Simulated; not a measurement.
## Run report: K, elastic-constant calculation (part 1 of 2)

K (Im-3m, 1 atom in the cell), computed with DFT, r2SCAN, all-electron LAPW, scalar-relativistic; elastic constants from stresses of strained cells, no spin polarisation.

The structure derives from an entry of the Crystallography Open Database. It belongs to a series of runs on one base structure; here: at 2 GPa. Figures and captions count atoms from 1; the log counts them from 0 in places.

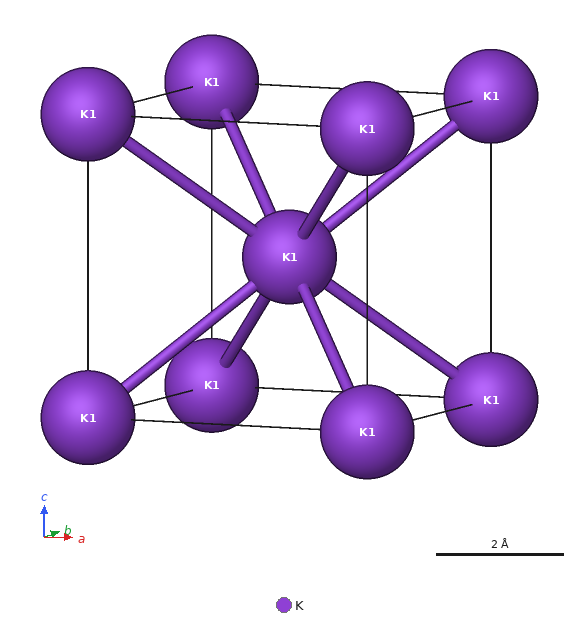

The input geometry (ball-and-stick view of the cell 2 times as large as that of the calculation, set on its symmetry axes, seen slightly off an axis; atoms are numbered from 1 in the order of the input).

### Results in brief

```json
{"quantity": "outcome", "value": "converged"}
{"quantity": "space group (tolerance 0.01 Å)", "value": "Im-3m (229)"}
{"quantity": "electrons in bands (core shells apart)", "value": "9"}
{"quantity": "free energy", "value": "−16389.6061 eV"}
{"quantity": "Fermi energy", "value": "3.389 eV"}
{"quantity": "pressure", "value": "1.97 GPa"}
{"quantity": "largest force (length of the vector)", "value": "under 0.001 eV/Å"}
{"quantity": "hardware", "value": "1 thread of Arm Neoverse V1, 24 GiB of memory available, shared host"}
{"quantity": "wall time", "value": "66 s"}
{"quantity": "peak memory", "value": "0.4 GiB"}
```

### The input
```yaml
crystal:
  lattice:
    - [-2.40493080454, 2.40493080454, 2.40493080454]
    - [2.40493080454, -2.40493080454, 2.40493080454]
    - [2.40493080454, 2.40493080454, -2.40493080454]
  atoms:
    - { symbol: K, position: [0.0, 0.0, 0.0] }
kpoints:
  mp_grid: { grid: [14, 14, 14] }
scf:
  occupations: { method: fermi_dirac, width: 0.1 }
hamiltonian:
  xc: r2scan
  pseudopotentials: { kind: all_electron, lapw: { basis_error: 0.0005 } }
elastic:
  mode: relaxed_ion
  stencil: two_point
  amplitude: 0.003
```

Launched with:
```bash
dft run input.yaml --threads 1 --pin off --max-ram 2560MiB --backend cpu --events-out ev --progress --plain --runs-dir out
```

### Output
```
LAPW: plane waves up to 4.765 Å⁻¹, error target 5.0e-4 eV per atom; small_component_spin mean_spin; K in spheres of 2.020 Å, 9 of its electrons in bands, Dirac shells [] (how accurate: hamiltonian.pseudopotentials.lapw.basis_error, Limitations)
Engine: dft, aarch64-unknown-linux-gnu
Pseudopotentials: kind: all_electron
Pseudopotential: K, LAPW, valence charge 9, lapw/all_electron/scalar/gaussian/K, Koelling and Harmon's equation, gaussian nucleus
Functional definition: r2SCAN
  parameter k0 = 0.174
  parameter k1 = 0.065
  parameter a1 = 4.9479
  exchange = r2scan_x(k0 = k0, k1 = k1, a1 = a1)
  correlation = r2scan_c
Crystal: 1 atoms, lattice volume = 55.638 Å³
Basis set: ecut = 86.49825960560031 eV, 87 PW (Γ), exchange–correlation at level 3
Bands: 9, of which v1, the nominal top of the filled ones, is band 5 counted from 1 (4 counted from 0)
Symmetry: 48 space group operations
Space group: Im-3m (ITA 229), of the structure as read, at distance tolerance 3.8e-5 Å
k-points: 104 of 2744
Non-local potential: K, projectors of the file, none
Initial density: superposition of atomic densities (chi_scale 0.1, normalization cell)
Initial wavefunctions: plane waves of lowest kinetic energy (no species holds an atomic orbital)
Functional: x = r2scan, c = r2scan; τ floored in thin density (d = 2e-4 eV/Å³)
iter 1 solved again at ethr=5.69e-5 eV; its pass at ethr=1.00e-1 eV (dr2=5.12e-3 eV) is discarded
SCF iter   1: F=—  HF=-16389.594876 eV  |F-HF|=—  |Δ(HF+E_count)|=         —  Δρ=2.29e-3  dr2=5.12e-3  dr2_τ=6.05e-4  ethr=5.69e-5  ⟨swp⟩=3.9  Hψ=7679  notcnv=0
preconditioner: auto → Kerker (q_TF=auto, 2.014 Å⁻¹)  [metal: Δε(μ)=0.048 eV  Ē_g=4.911 eV  σ=0.100 eV  W_gap=0.12  n_scr=12 (ndim 8)  ℏωp=5.0 eV  f_vac=0.000  D(μ)=0.66/eV (n_scr^D=0)]
SCF iter   2: F=—  HF=-16389.600809 eV  |F-HF|=—  |Δ(HF+E_count)|=   5.93e-3  Δρ=1.64e-3  dr2=2.91e-3  dr2_τ=5.47e-4  ethr=5.68e-5  ⟨swp⟩=2.0  Hψ=2896  notcnv=0
SCF iter   3: F=—  HF=-16389.605355 eV  |F-HF|=—  |Δ(HF+E_count)|=   4.55e-3  Δρ=8.76e-4  dr2=9.70e-4  dr2_τ=2.62e-7  ethr=3.24e-5  ⟨swp⟩=2.0  Hψ=2979  notcnv=0
SCF iter   4: F=—  HF=-16389.606046 eV  |F-HF|=—  |Δ(HF+E_count)|=         —  Δρ=3.22e-4  dr2=1.48e-4  dr2_τ=5.60e-6  ethr=1.08e-5  ⟨swp⟩=2.3  Hψ=3016  notcnv=0
the basis was enlarged: its passes take 333.8 KiB over the memory plan, 1 of 1 planned eigensolver slots
iter 5 solved again at ethr=4.45e-8 eV; its pass at ethr=1.65e-6 eV (dr2=4.01e-6 eV) is discarded
SCF iter   5: F=—  HF=-16389.606106 eV  |F-HF|=—  |Δ(HF+E_count)|=   6.04e-5  Δρ=6.00e-5  dr2=4.01e-6  dr2_τ=1.44e-6  ethr=4.45e-8  ⟨swp⟩=2.0  Hψ=4861  notcnv=0
SCF iter   6: F=—  HF=-16389.606137 eV  |F-HF|=—  |Δ(HF+E_count)|=   3.10e-5  Δρ=1.69e-5  dr2=1.98e-7  dr2_τ=3.58e-9  ethr=4.45e-8  ⟨swp⟩=2.8  Hψ=2992  notcnv=0
SCF iter   7: F=—  HF=-16389.606137 eV  |F-HF|=—  |Δ(HF+E_count)|=   2.33e-7  Δρ=2.33e-6  dr2=3.76e-9  dr2_τ=7.55e-13  ethr=2.20e-9  ⟨swp⟩=2.8  Hψ=2988  notcnv=0
SCF iter   8: F=—  HF=-16389.606137 eV  |F-HF|=—  |Δ(HF+E_count)|=   1.09e-8  Δρ=5.17e-7  dr2=1.56e-10  dr2_τ=9.24e-12  ethr=4.18e-11  ⟨swp⟩=3.0  Hψ=3302  notcnv=0
SCF iter   9: F=—  HF=-16389.606137 eV  |F-HF|=—  |Δ(HF+E_count)|=  5.24e-10  Δρ=5.50e-8  dr2=1.91e-12  dr2_τ=1.32e-12  ethr=1.73e-12  ⟨swp⟩=3.2  Hψ=3333  notcnv=0
SCF iter  10: F=—  HF=-16389.606137 eV  |F-HF|=—  |Δ(HF+E_count)|=  6.55e-11  Δρ=8.55e-9  dr2=3.54e-14  dr2_τ=6.35e-14  ethr=1.00e-12  ⟨swp⟩=2.0  Hψ=2898  notcnv=0
SCF iter  11: F=-16389.606137 eV  HF=-16389.606137 eV  |F-HF|=7.28e-12  |Δ(HF+E_count)|=  1.09e-11  Δρ=2.11e-9  dr2=1.38e-15  dr2_τ=8.58e-16  ethr=1.00e-12  ⟨swp⟩=2.0  Hψ=2898  notcnv=0
SCF 1 converged in 11 iterations: F = -16389.606137 eV  dr2 = 1.38e-15
Initial density: handed on by an earlier stage of this run
Initial wavefunctions: those handed on with the density
iter 1 solved again at ethr=5.63e-12 eV; its pass at ethr=1.00e-1 eV (dr2=5.07e-10 eV) is discarded
SCF iter   1: F=—  HF=-16389.606109 eV  |F-HF|=—  |Δ(HF+E_count)|=         —  Δρ=1.58e-6  dr2=6.89e-10  dr2_τ=1.28e-11  ethr=5.63e-12  ⟨swp⟩=6.9  Hψ=7702  notcnv=0
preconditioner: auto → Kerker (q_TF=auto, 2.014 Å⁻¹)  [metal: Δε(μ)=0.049 eV  Ē_g=4.867 eV  σ=0.100 eV  W_gap=0.12  n_scr=12 (ndim 8)  ℏωp=5.0 eV  f_vac=0.000  D(μ)=0.66/eV (n_scr^D=0)]
SCF iter   2: F=—  HF=-16389.606137 eV  |F-HF|=—  |Δ(HF+E_count)|=   2.80e-5  Δρ=6.78e-7  dr2=8.17e-11  dr2_τ=1.68e-11  ethr=5.63e-12  ⟨swp⟩=4.9  Hψ=4011  notcnv=0
SCF iter   3: F=—  HF=-16389.606137 eV  |F-HF|=—  |Δ(HF+E_count)|=  2.44e-10  Δρ=4.72e-7  dr2=4.37e-11  dr2_τ=2.19e-12  ethr=1.00e-12  ⟨swp⟩=2.9  Hψ=3048  notcnv=0
SCF iter   4: F=—  HF=-16389.606137 eV  |F-HF|=—  |Δ(HF+E_count)|=  3.60e-10  Δρ=2.94e-7  dr2=2.04e-11  dr2_τ=3.95e-13  ethr=1.00e-12  ⟨swp⟩=2.8  Hψ=2988  notcnv=0
SCF iter   5: F=—  HF=-16389.606137 eV  |F-HF|=—  |Δ(HF+E_count)|=  1.93e-10  Δρ=1.95e-7  dr2=1.05e-11  dr2_τ=1.97e-13  ethr=1.00e-12  ⟨swp⟩=2.1  Hψ=2906  notcnv=0
SCF iter   6: F=—  HF=-16389.606137 eV  |F-HF|=—  |Δ(HF+E_count)|=  7.28e-11  Δρ=1.69e-7  dr2=7.89e-12  dr2_τ=1.50e-13  ethr=1.00e-12  ⟨swp⟩=2.0  Hψ=2898  notcnv=0
SCF iter   7: F=—  HF=-16389.606137 eV  |F-HF|=—  |Δ(HF+E_count)|=  1.13e-10  Δρ=1.24e-7  dr2=4.32e-12  dr2_τ=7.89e-14  ethr=1.00e-12  ⟨swp⟩=2.0  Hψ=2898  notcnv=0
SCF iter   8: F=—  HF=-16389.606137 eV  |F-HF|=—  |Δ(HF+E_count)|=  1.09e-11  Δρ=1.12e-7  dr2=3.50e-12  dr2_τ=6.78e-14  ethr=1.00e-12  ⟨swp⟩=2.0  Hψ=2898  notcnv=0
SCF iter   9: F=—  HF=-16389.606137 eV  |F-HF|=—  |Δ(HF+E_count)|=  1.82e-10  Δρ=4.88e-8  dr2=6.79e-13  dr2_τ=1.19e-14  ethr=1.00e-12  ⟨swp⟩=2.0  Hψ=2898  notcnv=0
SCF iter  10: F=-16389.606137 eV  HF=-16389.606137 eV  |F-HF|=7.28e-12  |Δ(HF+E_count)|=  9.82e-11  Δρ=1.30e-9  dr2=1.65e-16  dr2_τ=5.47e-18  ethr=1.00e-12  ⟨swp⟩=2.0  Hψ=2898  notcnv=0
SCF 2 converged in 10 iterations: F = -16389.606137 eV  dr2 = 1.65e-16
Crystal: 1 atoms, lattice volume = 55.471 Å³
Basis set: ecut = 86.67168977260019 eV, 87 PW (Γ), exchange–correlation at level 3
Symmetry: 16 space group operations
k-points: 244 of 2744
Initial wavefunctions: plane waves of lowest kinetic energy (no species holds an atomic orbital; no wavefunctions were taken with the density)
iter 1 solved again at ethr=2.72e-9 eV; its pass at ethr=1.00e-1 eV (dr2=2.45e-7 eV) is discarded
SCF iter   1: F=—  HF=-16389.604042 eV  |F-HF|=—  |Δ(HF+E_count)|=         —  Δρ=1.04e-5  dr2=1.22e-7  dr2_τ=1.59e-8  ethr=2.72e-9  ⟨swp⟩=8.7  Hψ=25452  notcnv=0
preconditioner: auto → Kerker (q_TF=auto, 2.015 Å⁻¹)  [metal: Δε(μ)=0.041 eV  Ē_g=4.872 eV  σ=0.100 eV  W_gap=0.10  n_scr=12 (ndim 8)  ℏωp=5.0 eV  f_vac=0.000  D(μ)=0.66/eV (n_scr^D=0)]
SCF iter   2: F=—  HF=-16389.604069 eV  |F-HF|=—  |Δ(HF+E_count)|=   2.78e-5  Δρ=7.43e-6  dr2=6.69e-8  dr2_τ=1.88e-9  ethr=1.36e-9  ⟨swp⟩=3.8  Hψ=8212  notcnv=0
SCF iter   3: F=—  HF=-16389.604069 eV  |F-HF|=—  |Δ(HF+E_count)|=   1.08e-7  Δρ=2.47e-6  dr2=7.10e-9  dr2_τ=1.12e-10  ethr=7.43e-10  ⟨swp⟩=3.0  Hψ=7609  notcnv=0
iter 4 solved again at ethr=7.20e-12 eV; its pass at ethr=7.89e-11 eV (dr2=6.48e-10 eV) is discarded
SCF iter   4: F=—  HF=-16389.604069 eV  |F-HF|=—  |Δ(HF+E_count)|=   2.94e-9  Δρ=7.46e-7  dr2=6.49e-10  dr2_τ=1.59e-10  ethr=7.20e-12  ⟨swp⟩=2.0  Hψ=11374  notcnv=0
SCF iter   5: F=—  HF=-16389.604069 eV  |F-HF|=—  |Δ(HF+E_count)|=   1.36e-9  Δρ=2.80e-7  dr2=9.51e-11  dr2_τ=7.11e-11  ethr=7.20e-12  ⟨swp⟩=3.0  Hψ=7310  notcnv=0
SCF iter   6: F=—  HF=-16389.604069 eV  |F-HF|=—  |Δ(HF+E_count)|=  8.73e-11  Δρ=1.28e-7  dr2=1.10e-11  dr2_τ=3.62e-13  ethr=1.06e-12  ⟨swp⟩=2.7  Hψ=6977  notcnv=0
SCF iter   7: F=—  HF=-16389.604069 eV  |F-HF|=—  |Δ(HF+E_count)|=  1.89e-10  Δρ=1.94e-8  dr2=2.79e-13  dr2_τ=1.28e-13  ethr=1.00e-12  ⟨swp⟩=2.0  Hψ=6813  notcnv=0
SCF iter   8: F=-16389.604069 eV  HF=-16389.604069 eV  |F-HF|=7.28e-12  |Δ(HF+E_count)|=  4.37e-11  Δρ=6.53e-9  dr2=2.94e-14  dr2_τ=2.20e-15  ethr=1.00e-12  ⟨swp⟩=2.0  Hψ=6804  notcnv=0
SCF 3 converged in 8 iterations: F = -16389.604069 eV  dr2 = 2.94e-14
Crystal: 1 atoms, lattice volume = 55.804 Å³
Basis set: ecut = 86.32569442753976 eV, 87 PW (Γ), exchange–correlation at level 3
iter 1 solved again at ethr=5.66e-9 eV; its pass at ethr=1.00e-1 eV (dr2=5.09e-7 eV) is discarded
```
